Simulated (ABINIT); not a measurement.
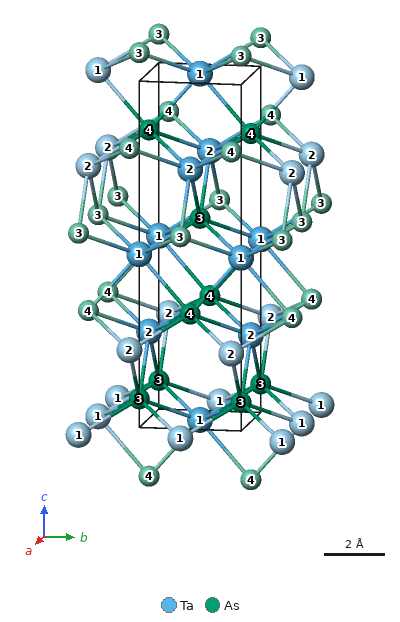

**Figure 1.** The structure as given in the input (ball-and-stick view of the cell 2 times as large as that of the calculation, set on its symmetry axes, seen slightly off an axis; neighbours outside the cell are drawn fainter; atoms are numbered from 1 in the order of the input). An atom can appear more than once, as a periodic image. Near neighbours in the periodic cell (some may lie outside the picture): Ta has 6 As at 2.62 to 2.63 Å; As has 6 Ta at 2.62 to 2.63 Å.

# Run report: TaAs, positron calculation (part 1 of 2)

The run: positron calculation of TaAs (4 atoms in the cell). Method and program: Kohn-Sham DFT of a periodic cell, PBE, JTH PAW PBE v2.0 sp, no spin polarisation (ABINIT 10.8.3).

The structure derives from a Materials Project entry.

**Input**
```
# Datasets
ndtset 2

# Pseudopotentials
pp_dirpath "./"
pseudos "Ta.GGA_PBE-JTH.xml, As.GGA_PBE-JTH_sp.xml"

# Structure
acell 3*1.0
rprim
    -3.2734640576     3.2734640576    11.1148967658
     3.2734640576    -3.2734640576    11.1148967658
     3.2734640576     3.2734640576   -11.1148967658
ntypat 2
znucl 73 33
natom 4
typat 1 1 2 2
chkprim 0
chksymtnons 0
tolsym 1.0e-6
xred
   0.5001245800   0.5001245800            0.0
   0.2501245800   0.7501245800            1/2
   0.0824748400   0.0824748400            0.0
   0.8324748400   0.3324748400            1/2

# Plane-wave basis
ecut 19.0
pawecutdg 38.0
ecutsm 0.5

# Exchange and correlation
ixc 11

# SCF cycle
nstep 80

# Output
iomode 3
prteig 0
prtebands 0
prtwf 0

# Dataset 1: electrons
kptopt1 1
ngkpt1 8 8 8
nshiftk1 1
shiftk1 0.0 0.0 0.0
nband1 22
occopt1 3
tsmear1 0.05 eV
tolvrs1 1.0e-10
prtden1 1

# Dataset 2: positron in the electrons' density
positron2 1
ixcpositron2 1
getden2 1
kptopt2 0
nkpt2 1
kpt2 0.0 0.0 0.0
nband2 1
occopt2 2
occ2 1.0
posocc2 1.0
toldfe2 1.0e-7
nline2 10
nnsclo2 2
optforces2 0
optstress2 0
prtden2 0
```

Hardware: 1 thread of Intel Xeon (Granite Rapids), 192 GiB of memory available, shared host.

Command:
```bash
abinit run.abi > log 2>&1
```

**What the program printed**
```
.Version 10.8.3 of ABINIT
 DATASET    1 : space group I4_1 m d (#109); Bravais tI (body-center tetrag.)
================================================================================
 Values of the parameters that define the memory need for DATASET  1.
     intxc =       0    ionmov =       0      iscf =      17    lmnmax =      18
     lnmax =       6     mgfft =      48  mpssoang =       3    mqgrid =    3001
     natom =       4  nloc_mem =       2    nspden =       1   nspinor =       1
    nsppol =       1      nsym =       8    n1xccc =       1    ntypat =       2
    occopt =       3   xclevel =       2
       mpw =        1902          nfft =      110592          nkpt =          59
 PAW method is used; the additional fine FFT grid is defined by:
   mgfftf=        72    nfftf =    373248
================================================================================
================================================================================

 DATASET    2 : space group I4_1 m d (#109); Bravais tI (body-center tetrag.)
================================================================================
 Values of the parameters that define the memory need for DATASET  2.
     intxc =       0    ionmov =       0      iscf =      17    lmnmax =      18
     lnmax =       6     mgfft =      48  mpssoang =       3    mqgrid =    3001
     natom =       4  nloc_mem =       2    nspden =       1   nspinor =       1
    nsppol =       1      nsym =       8    n1xccc =       1    ntypat =       2
    occopt =       2   xclevel =       2
       mpw =         945          nfft =      110592          nkpt =           1
 PAW method is used; the additional fine FFT grid is defined by:
   mgfftf=        72    nfftf =    373248
================================================================================
================================================================================

--------------------------------------------------------------------------------
------------- Echo of variables that govern the present computation ------------
--------------------------------------------------------------------------------
 -outvars: echo values of preprocessed input variables --------
            acell      1.0000000000E+00  1.0000000000E+00  1.0000000000E+00 Bohr
              amu      1.80947900E+02  7.49215900E+01
          chkprim           0
      chksymtnons           0
             ecut      1.90000000E+01 Hartree
           ecutsm      5.00000000E-01 Hartree
           getden1          0
           getden2          1
                       outvar_i_n : Printing only first  50 k-points.
              ixc          11
           jdtset        1    2
                       outvar_i_n : Printing only first  50 k-points.
           kptopt1          1
           kptopt2          0
         kptrlatt        8    0    0      0    8    0      0    0    8
          kptrlen1     5.23754249E+01
          kptrlen2     3.00000000E+01
            natom           4
            nband1         22
            nband2          1
           ndtset           2
            ngfft          48      48      48
          ngfftdg          72      72      72
             nkpt1         59
             nkpt2          1
            nline1          4
            nline2         10
           nnsclo1          0
           nnsclo2          2
            nstep          80
             nsym           8
           ntypat           2
                       prtocc : prtvol=0, do not print more k-points.
           occopt1          3
           occopt2          2
        optforces1          2
        optforces2          0
        optstress1          1
        optstress2          0
        pawecutdg      3.80000000E+01 Hartree
         positron1          0
         positron2          1
           prtden1          1
           prtden2          0
        prtebands           0
           prteig           0
            prtwf           0
            rprim     -3.2734640576E+00  3.2734640576E+00  1.1114896766E+01
                       3.2734640576E+00 -3.2734640576E+00  1.1114896766E+01
                       3.2734640576E+00  3.2734640576E+00 -1.1114896766E+01
           shiftk1     0.00000000E+00  0.00000000E+00  0.00000000E+00
           shiftk2     5.00000000E-01  5.00000000E-01  5.00000000E-01
          spgroup         109
           toldfe1     0.00000000E+00 Hartree
           toldfe2     1.00000000E-07 Hartree
           tolsym      1.00000000E-06
           tolvrs1     1.00000000E-10
           tolvrs2     0.00000000E+00
           tsmear1     1.83746611E-03 Hartree
           tsmear2     1.00000000E-02 Hartree
            typat      1  1  2  2
           useylm           1
                       outvars : Printing only first  50 k-points.
           xangst     -5.6471184284E-17  1.1485962932E-17  5.8832155629E+00
                       1.7322425788E+00  7.4816614873E-17  2.9423405299E+00
                      -3.3794450021E-18 -4.0390044838E-18  9.7019279123E-01
                       7.4816614873E-17  1.7322425788E+00  3.9110678242E+00
            xcart     -1.0671507230E-16  2.1705324234E-17  1.1117666153E+01
                       3.2734640576E+00  1.4138291178E-16  5.5602177706E+00
                      -6.3862255115E-18 -7.6326122956E-18  1.8333986648E+00
                       1.4138291178E-16  3.2734640576E+00  7.3908470477E+00
             xred      5.0012458000E-01  5.0012458000E-01 -1.2984677176E-17
                       2.5012458000E-01  7.5012458000E-01  5.0000000000E-01
                       8.2474840000E-02  8.2474840000E-02 -2.1412848225E-18
                       8.3247484000E-01  3.3247484000E-01  5.0000000000E-01
            znucl       73.00000   33.00000

================================================================================

 chkinp: Checking input parameters for consistency, jdtset=   1.

 chkinp: Checking input parameters for consistency, jdtset=   2.

================================================================================
== DATASET  1 ==================================================================

--- !DatasetInfo
iteration_state: {dtset: 1, }
dimensions: {natom: 4, nkpt: 59, mband: 22, nsppol: 1, nspinor: 1, nspden: 1, mpw: 1902, }
cutoff_energies: {ecut:  19.0, pawecutdg:  38.0, }
electrons: {nelect:   3.60000000E+01, charge:   0.00000000E+00, occopt:   3.00000000E+00, tsmear:   1.83746611E-03, }
meta: {optdriver: 0, ionmov: 0, optcell: 0, iscf: 17, paral_kgb: 0, }
...

 Exchange-correlation functional for the present dataset will be:
  GGA: Perdew-Burke-Ernzerhof functional - ixc=11
  J.P.Perdew, K.Burke, M.Ernzerhof, PRL 77, 3865 (1996)

 Real(R)+Recip(G) space primitive vectors, cartesian coordinates (Bohr,Bohr^-1):
 R(1)= -3.2734641  3.2734641 11.1148968  G(1)=  0.0000000  0.1527434  0.0449847
 R(2)=  3.2734641 -3.2734641 11.1148968  G(2)=  0.1527434  0.0000000  0.0449847
 R(3)=  3.2734641  3.2734641-11.1148968  G(3)=  0.1527434  0.1527434  0.0000000
 Unit cell volume ucvol=  4.7640968E+02 bohr^3
 Angles (23,13,12)=  1.48448546E+02  1.48448546E+02  4.52236556E+01 degrees

 Coarse grid specifications (used for wave-functions):

 getcut: wavevector=  0.0000  0.0000  0.0000  ngfft=  48  48  48
         ecut(hartree)=     19.000   => boxcut(ratio)=   2.03455

 Fine grid specifications (used for densities):

 getcut: wavevector=  0.0000  0.0000  0.0000  ngfft=  72  72  72
         ecut(hartree)=     38.000   => boxcut(ratio)=   2.15561

--- Pseudopotential description ------------------------------------------------
- pspini: atom type   1  psp file is ./Ta.GGA_PBE-JTH.xml
 Pseudopotential format is: paw10
 basis_size (lnmax)=  6 (lmn_size= 18), orbitals=   0   0   1   1   2   2
 Spheres core radius: rc_sph= 2.41973345
 Shapefunction is SIN type: shapef(r)=[sin(pi*r/rshp)/(pi*r/rshp)]**2
 Radius for shape functions =  2.11065461
 Compensation charge density is not taken into account in XC energy/potential

- pspini: atom type   2  psp file is ./As.GGA_PBE-JTH_sp.xml
 Pseudopotential format is: paw10
 basis_size (lnmax)=  4 (lmn_size=  8), orbitals=   0   0   1   1
 Spheres core radius: rc_sph= 2.10391912
 Shapefunction is BESSEL type: shapef(r,l)=aa(1,l)*jl(q(1,l)*r)+aa(2,l)*jl(q(2,l)*r)
 Radius for shape functions =  1.80731519
 Compensation charge density is not taken into account in XC energy/potential

   8.18265879E+03                                ecore*ucvol(ha*bohr**3)
--------------------------------------------------------------------------------

================================================================================

--- !BeginCycle
iteration_state: {dtset: 1, }
solver: {iscf: 17, nstep: 80, nline: 4, wfoptalg: 10, }
tolerances: {tolvrs: 1.00E-10, }
...

     iter   Etot(hartree)      deltaE(h)  residm     nres2
 ETOT  1  -128.86982952595    -1.289E+02 1.932E+00 5.672E+00
 ETOT  2  -130.88092253952    -2.011E+00 2.899E-02 7.410E+00
 ETOT  3  -130.87188863557     9.034E-03 3.084E-02 1.325E+00
 ETOT  4  -130.87154061496     3.480E-04 9.437E-03 1.483E-01
 ETOT  5  -130.87154721074    -6.596E-06 3.957E-03 1.189E-03
 ETOT  6  -130.87155969484    -1.248E-05 4.202E-03 1.829E-04
 ETOT  7  -130.87156005778    -3.629E-07 1.830E-03 3.822E-05
 ETOT  8  -130.87156007092    -1.314E-08 2.086E-03 2.081E-06
 ETOT  9  -130.87156007417    -3.255E-09 1.237E-03 1.945E-07
 ETOT 10  -130.87156007415     2.467E-11 1.118E-03 2.537E-09
 ETOT 11  -130.87156007420    -5.036E-11 5.564E-04 2.556E-10
 ETOT 12  -130.87156007420     9.379E-13 7.480E-04 1.507E-11

 At SCF step   12       nres2   =  1.51E-11 < tolvrs=  1.00E-10 =>converged.

 Cartesian components of stress tensor (hartree/bohr^3)
  sigma(1 1)= -6.91292071E-08  sigma(3 2)=  0.00000000E+00
  sigma(2 2)= -6.91292071E-08  sigma(3 1)=  0.00000000E+00
  sigma(3 3)= -1.44313788E-08  sigma(2 1)=  0.00000000E+00

--- !ResultsGS
iteration_state: {dtset: 1, }
comment   : Summary of ground state results
lattice_vectors:
- [ -3.2734641,   3.2734641,  11.1148968, ]
- [  3.2734641,  -3.2734641,  11.1148968, ]
- [  3.2734641,   3.2734641, -11.1148968, ]
lattice_lengths: [  12.04043,   12.04043,   12.04043, ]
lattice_angles: [148.449, 148.449,  45.224, ] # degrees, (23, 13, 12)
lattice_volume:   4.7640968E+02
convergence: {deltae:  9.379E-13, res2:  1.507E-11, residm:  7.480E-04, diffor: null, }
etotal    :  -1.30871560E+02
entropy   :   0.00000000E+00
fermie    :   6.44130892E-02
cartesian_stress_tensor: # hartree/bohr^3
- [ -6.91292071E-08,   0.00000000E+00,   0.00000000E+00, ]
- [  0.00000000E+00,  -6.91292071E-08,   0.00000000E+00, ]
- [  0.00000000E+00,   0.00000000E+00,  -1.44313788E-08, ]
pressure_GPa:   1.4974E-03
xred      :
- [  5.0012E-01,   5.0012E-01,  -1.2985E-17, Ta]
- [  2.5012E-01,   7.5012E-01,   5.0000E-01, Ta]
- [  8.2475E-02,   8.2475E-02,  -2.1413E-18, As]
- [  8.3247E-01,   3.3247E-01,   5.0000E-01, As]
cartesian_forces: # hartree/bohr
- [ -2.12592217E-21,  -3.39647159E-21,  -1.20572444E-05, ]
- [ -4.31856274E-22,  -8.33980071E-24,  -1.20572444E-05, ]
- [  1.65488228E-21,   2.07839875E-21,   1.20572444E-05, ]
- [  9.02896164E-22,   1.32641264E-21,   1.20572444E-05, ]
force_length_stats: {min:   1.20572444E-05, max:   1.20572444E-05, mean:   1.20572444E-05, }
...

 Integrated electronic density in atomic spheres:
 ------------------------------------------------
 Atom  Sphere_radius  Integrated_density
    1        2.41973         10.52590945
    2        2.41973         10.52590945
    3        2.10392          2.83969112
    4        2.10392          2.83969112

================================================================================

 ----iterations are completed or convergence reached----

 Mean square residual over all n,k,spin=   36.992E-07; max=  74.795E-05
 reduced coordinates (array xred) for    4 atoms
       0.500124580000      0.500124580000     -0.000000000000
       0.250124580000      0.750124580000      0.500000000000
       0.082474840000      0.082474840000     -0.000000000000
       0.832474840000      0.332474840000      0.500000000000
 rms dE/dt=  1.4326E-04; max dE/dt=  1.8464E-04; dE/dt below (all hartree)
    1       0.000083391373      0.000083391373     -0.000083391373
    2       0.000083391373      0.000083391373     -0.000083391373
    3      -0.000184638680     -0.000184638680      0.000184638680
    4      -0.000184638680     -0.000184638680      0.000184638680

 cartesian coordinates (angstrom) at end:
    1     -0.00000000000000     0.00000000000000     5.88321556285702
    2      1.73224257881681     0.00000000000000     2.94234052985173
    3     -0.00000000000000    -0.00000000000000     0.97019279122842
    4      0.00000000000000     1.73224257881681     3.91106782423371
```

Time and hardware: the ABINIT run behind this (4 atoms in its input) took 1.9 min of wall time on one thread of Intel Xeon 6975P-C (Granite Rapids). The machine was shared with other jobs.
